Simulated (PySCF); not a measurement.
# CH₃Cl₅Si₂: NMR shifts at several levels of theory, part 1 of 2

Aim: compute the NMR shifts of CH₃Cl₅Si₂ (`C[Si](Cl)(Cl)[Si](Cl)(Cl)Cl`) at several levels, and see how far they spread and what each costs.

The runs use PySCF 2.14.0, with density-fitted response routines of our own; the level of theory stands in each step. All values are computed, except where a source is named. Atoms count from 0, in the outputs and in this text.

**The experiment to reproduce.**

U. Herzog, Habilitationsschrift, TU Bergakademie Freiberg, 2002/2003 reports, for a solution: ²⁹Si shift of Si4 against TMS -0.2 ppm; ²⁹Si shift of Si1 against TMS 14 ppm.

The results are compared with them further down.

## Step 1: Starting geometry

11 atoms, charge 0, multiplicity 1; geometry from: GFN2-xTB.

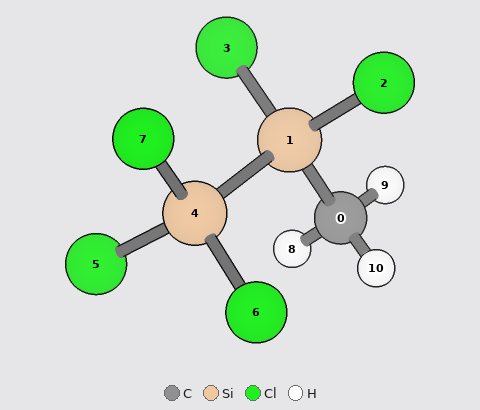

The starting geometry (carbon grey, silicon light orange, chlorine green, hydrogen white), atoms numbered.

## Step 2: Relaxing the molecule at PBE0-D3(BJ)/def2-SVP

What the job is given:

```
{"job": {"xc": "PBE0", "basis": "def2-SVP", "d3": "d3bj", "grid": 1, "kind": "geom"}, "charge": 0, "multiplicity": 1}
C     -1.643204    -0.635516     0.190657
Si    -0.389301     0.781533    -0.019831
Cl    -0.850449     1.818893    -1.695231
Cl    -0.556340     2.035627     1.559969
Si     1.781672    -0.074798    -0.160663
Cl     2.288926    -1.008846     1.564289
Cl     1.891082    -1.453433    -1.641747
Cl     3.193893     1.326900    -0.527081
H     -1.448355    -1.202942     1.096543
H     -2.660928    -0.257153     0.252872
H     -1.601571    -1.327595    -0.645740
```

The program printed:

```text
step   0  E = -2918.22046078  max force = 0.030096
step   1  E = -2918.22470668  max force = 0.006817
step   2  E = -2918.22509798  max force = 0.004330
step   3  E = -2918.22516499  max force = 0.000686
step   4  E = -2918.22516850  max force = 0.000246
optimisation converged
```

It took 76 s on 1 thread, shared host.

Relaxation path:

```csv
step,energy from step 0 (eV),largest force component (eV/Å)
0,0.0000,1.5476
1,-0.1155,0.3505
2,-0.1262,0.2227
3,-0.1280,0.0353
4,-0.1281,0.0126
```

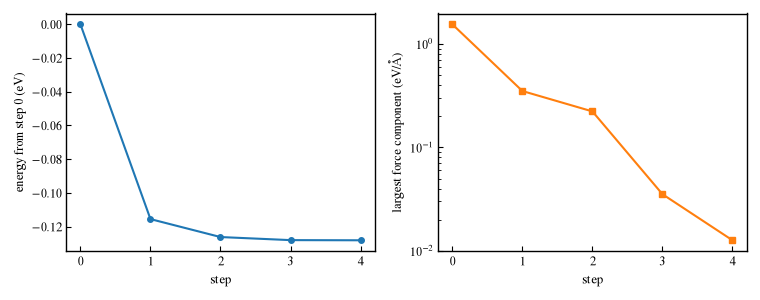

Energy and force, step by step.

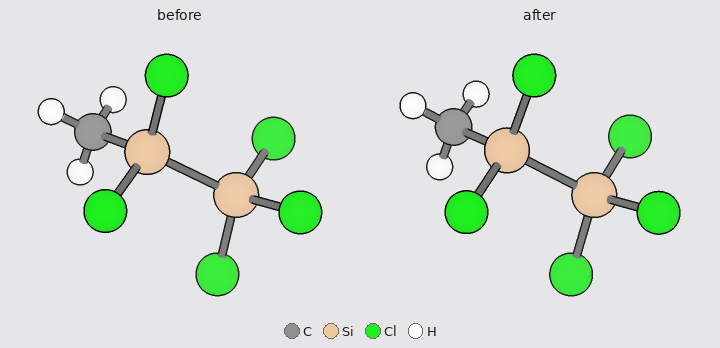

The geometry before (left) and after (right).

Distances of close pairs at the start and the end, largest changes first:

```csv
bond,before (Å),after (Å),change (Å)
C0–Si1,1.904,1.854,-0.050
Si1–Cl3,2.024,2.063,+0.039
Si1–Cl2,2.024,2.062,+0.038
Si4–Cl6,2.026,2.058,+0.032
Si4–Cl5,2.026,2.056,+0.030
Si4–Cl7,2.023,2.048,+0.025
C0–H10,1.086,1.101,+0.014
C0–H8,1.087,1.101,+0.014
```

The next job starts from the end point, and lists it.

```csv
at the end point,value
point group (found at 0.08 Å tolerance),C1
"rotational constants (GHz, main isotopes)","0.734, 0.494, 0.451"
dipole moment (D),2.01
```

## Step 3: NMR shieldings: PBE0/def2-SVP

What the job is given:

```
{"job": {"kind": "nmr", "xc": "PBE0", "basis": "def2-SVP", "pop": true}, "charge": 0, "multiplicity": 1}
C     -2.019598    -0.212263     0.130862
Si    -0.749911     1.131670    -0.004854
Cl    -1.044225     2.213159    -1.735765
Cl    -0.859904     2.407181     1.613099
Si     1.409580     0.272617    -0.094829
Cl     1.831932    -0.678914     1.678274
Cl     1.463502    -1.129064    -1.600701
Cl     2.827461     1.704864    -0.458324
H     -1.850813    -0.798818     1.046654
H     -3.030532     0.220848     0.163667
H     -1.943120    -0.880136    -0.740607
```

With the program's defaults for keys left out, this is: GIAO PBE0/def2-SVP NMR shielding, non-relativistic, gas phase.

The program printed:

```text
coarse grid: 14320 points
cycle   1  E = -2917.8085464080  dE =  7.695e-01  |g| = 5.727e-01  |ddm| = 3.549e+00
cycle   2  E = -2917.7100105853  dE =  9.854e-02  |g| = 8.270e-01  |ddm| = 1.748e+00
cycle   3  E = -2917.9034036387  dE = -1.934e-01  |g| = 6.873e-02  |ddm| = 1.075e+00
cycle   4  E = -2917.9045672321  dE = -1.164e-03  |g| = 2.238e-02  |ddm| = 8.923e-02
cycle   5  E = -2917.9046941098  dE = -1.269e-04  |g| = 7.313e-03  |ddm| = 3.029e-02
cycle   6  E = -2917.9047086654  dE = -1.456e-05  |g| = 7.903e-04  |ddm| = 9.113e-03
cycle   7  E = -2917.9047088032  dE = -1.378e-07  |g| = 4.110e-04  |ddm| = 1.602e-03
final grid: 109912 points
cycle   8  E = -2918.2060540210  dE = -1.613e-05  |g| = 4.545e-03  |ddm| = 1.628e-02
cycle   9  E = -2918.2060529995  dE =  1.021e-06  |g| = 4.949e-03  |ddm| = 9.304e-03
cycle  10  E = -2918.2060593770  dE = -6.377e-06  |g| = 4.156e-04  |ddm| = 4.856e-03
cycle  11  E = -2918.2060594246  dE = -4.758e-08  |g| = 7.853e-05  |ddm| = 6.362e-04
cycle  12  E = -2918.2060594261  dE = -1.474e-09  |g| = 3.229e-05  |ddm| = 1.396e-04
cycle  13  E = -2918.2060594263  dE = -2.756e-10  |g| = 7.592e-06  |ddm| = 4.733e-05
converged SCF energy = -2918.2060594263

GIAO shielding tensors (ppm)
atom      isotropic    diamagn.    paramagn.     s11        s22        s33       span
  0 C      187.669     250.233     -62.565    177.737    186.391    198.878     21.141
  1 Si     364.674     879.586    -514.912    328.235    370.306    395.480     67.246
  2 Cl     910.962    1146.827    -235.865    800.864    935.975    996.046    195.182
  3 Cl     911.314    1146.720    -235.406    800.698    937.814    995.429    194.732
  4 Si     363.748     878.429    -514.681    347.511    364.582    379.151     31.640
  5 Cl     838.575    1147.742    -309.167    720.570    828.674    966.482    245.912
  6 Cl     837.415    1148.093    -310.678    719.195    826.943    966.108    246.913
  7 Cl     847.376    1145.593    -298.217    733.522    832.450    976.155    242.633
  8 H       30.643      30.856      -0.212     26.426     28.922     36.582     10.156
  9 H       30.442      27.464       2.978     26.431     27.773     37.122     10.692
 10 H       30.574      30.885      -0.311     26.216     29.133     36.373     10.157
```

Wall time 21 s (1 thread, shared host).

The references, computed at this level on geometries of the same kind, shield at (ppm): ¹H TMS 31.34, ¹³C TMS 193.7, ²⁹Si TMS 407.2, ³⁵Cl HCl 968. Their shielding less the atom's gives the shift. The references are single molecules in the gas phase. Atoms listed in one row are averaged.

```csv
atoms,environment,σ (ppm),δ (ppm),measured
C0,methyl carbon bonded to Si,187.7,6.1,–
"H8, H9, H10",hydrogen on a methyl carbon bonded to Si,30.55,0.79,–
Si4,"silicon bonded to 3 Cl, Si",363.7,43.4,-0.2
Si1,"silicon bonded to C, 2 Cl, Si",364.7,42.5,14.0
"Cl5, Cl6, Cl7",chlorine bonded to Si,841,127,–
"Cl2, Cl3",chlorine bonded to Si,911,57,–
```

Measured data from: solution; U. Herzog, Habilitationsschrift, TU Bergakademie Freiberg, 2002/2003, against TMS.

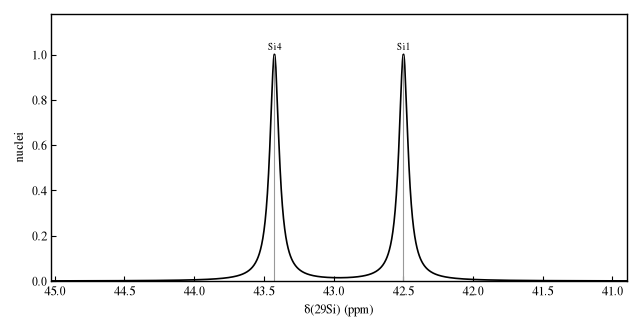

²⁹Si lines at the computed shifts, without couplings. Lines are broadened to a width of 0.08 ppm (Lorentzian).

Charges from the same density, by scheme (e):

```csv
atoms,Mulliken,IAO,Hirshfeld,ESP fit
C0,-0.33,-0.72,-0.21,-0.59
Si1,0.51,0.82,0.28,0.29
"Cl2, Cl3",-0.23,-0.29,-0.10,-0.10
Si4,0.60,0.78,0.25,-0.03
"Cl5, Cl6, Cl7",-0.21,-0.27,-0.09,-0.02
```

Hirshfeld charges:

```csv
atom,value (e)
C0,-0.21
Si1,0.28
Cl2,-0.10
Cl3,-0.10
Si4,0.25
Cl5,-0.10
Cl6,-0.10
Cl7,-0.09
H8,0.06
H9,0.06
H10,0.05
```

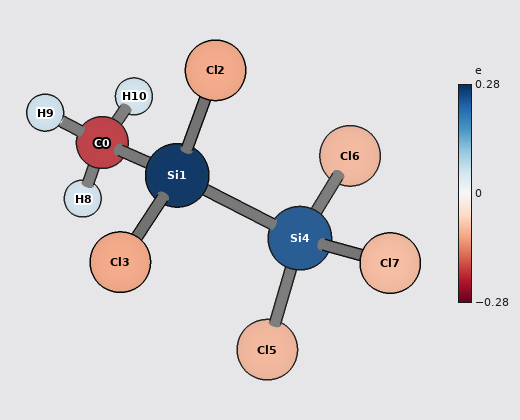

Hirshfeld charges, as colours on the atoms.

Mayer bond orders: C0–Si1 1.02, Si1–Cl2 1.08, Si1–Cl3 1.09, Si1–Si4 0.91, Si4–Cl5 1.09, Si4–Cl6 1.09, Si4–Cl7 1.13.

## Step 4: Nuclear shieldings: PBE0/def2-TZVP

The job, as its differences from that of step 3:

```diff
@@ -1,2 +1,2 @@
-{"job": {"kind": "nmr", "xc": "PBE0", "basis": "def2-SVP", "pop": true}, "charge": 0, "multiplicity": 1}
+{"job": {"kind": "nmr", "xc": "PBE0", "basis": "def2-TZVP", "pop": true}, "charge": 0, "multiplicity": 1}
 C     -2.019598    -0.212263     0.130862
```

With the program's defaults for keys left out, this is: GIAO PBE0/def2-TZVP NMR shielding, non-relativistic, gas phase.

The program printed:

```text
coarse grid: 14320 points
cycle   1  E = -2919.1703903371  dE =  8.166e-01  |g| = 5.677e-01  |ddm| = 2.882e+00
cycle   2  E = -2919.0864125332  dE =  8.398e-02  |g| = 8.114e-01  |ddm| = 1.116e+00
cycle   3  E = -2919.2497956852  dE = -1.634e-01  |g| = 1.067e-01  |ddm| = 6.854e-01
cycle   4  E = -2919.2523770419  dE = -2.581e-03  |g| = 3.550e-02  |ddm| = 1.105e-01
cycle   5  E = -2919.2526896466  dE = -3.126e-04  |g| = 8.160e-03  |ddm| = 2.944e-02
cycle   6  E = -2919.2527053797  dE = -1.573e-05  |g| = 2.468e-03  |ddm| = 7.911e-03
cycle   7  E = -2919.2527066783  dE = -1.299e-06  |g| = 5.690e-04  |ddm| = 2.261e-03
final grid: 109912 points
cycle   8  E = -2919.2535484642  dE = -4.396e-05  |g| = 6.553e-03  |ddm| = 2.965e-02
cycle   9  E = -2919.2535471453  dE =  1.319e-06  |g| = 6.225e-03  |ddm| = 8.451e-03
cycle  10  E = -2919.2535552095  dE = -8.064e-06  |g| = 1.038e-03  |ddm| = 4.754e-03
cycle  11  E = -2919.2535554760  dE = -2.665e-07  |g| = 2.686e-04  |ddm| = 1.036e-03
cycle  12  E = -2919.2535554937  dE = -1.772e-08  |g| = 7.493e-05  |ddm| = 2.430e-04
cycle  13  E = -2919.2535554950  dE = -1.294e-09  |g| = 1.888e-05  |ddm| = 6.820e-05
cycle  14  E = -2919.2535554951  dE = -9.004e-11  |g| = 4.295e-06  |ddm| = 1.941e-05
converged SCF energy = -2919.2535554951

GIAO shielding tensors (ppm)
atom      isotropic    diamagn.    paramagn.     s11        s22        s33       span
  0 C      180.227     248.955     -68.727    170.549    178.330    191.803     21.254
  1 Si     307.858     875.313    -567.455    267.801    309.273    346.500     78.700
  2 Cl     863.641    1147.506    -283.865    738.862    877.949    974.111    235.249
  3 Cl     864.525    1147.443    -282.918    738.577    879.398    975.600    237.023
  4 Si     315.561     874.741    -559.180    300.480    314.838    331.364     30.884
  5 Cl     791.990    1147.791    -355.801    658.303    771.705    945.962    287.659
  6 Cl     790.377    1148.036    -357.659    656.775    769.201    945.155    288.380
  7 Cl     801.299    1146.162    -344.863    671.777    774.331    957.789    286.012
  8 H       30.681      30.142       0.539     26.693     29.078     36.270      9.577
  9 H       30.526      27.875       2.651     26.786     28.127     36.665      9.879
 10 H       30.617      30.170       0.447     26.473     29.309     36.068      9.595
```

Run time: 68 s. Hardware: 1 thread, shared host.

Key values: δ C0 6.4, Si1 23.7, Si4 16.0, Cl5 138, H8 0.87 ppm (means over like atoms).

(Continued in part 2 of 2.)
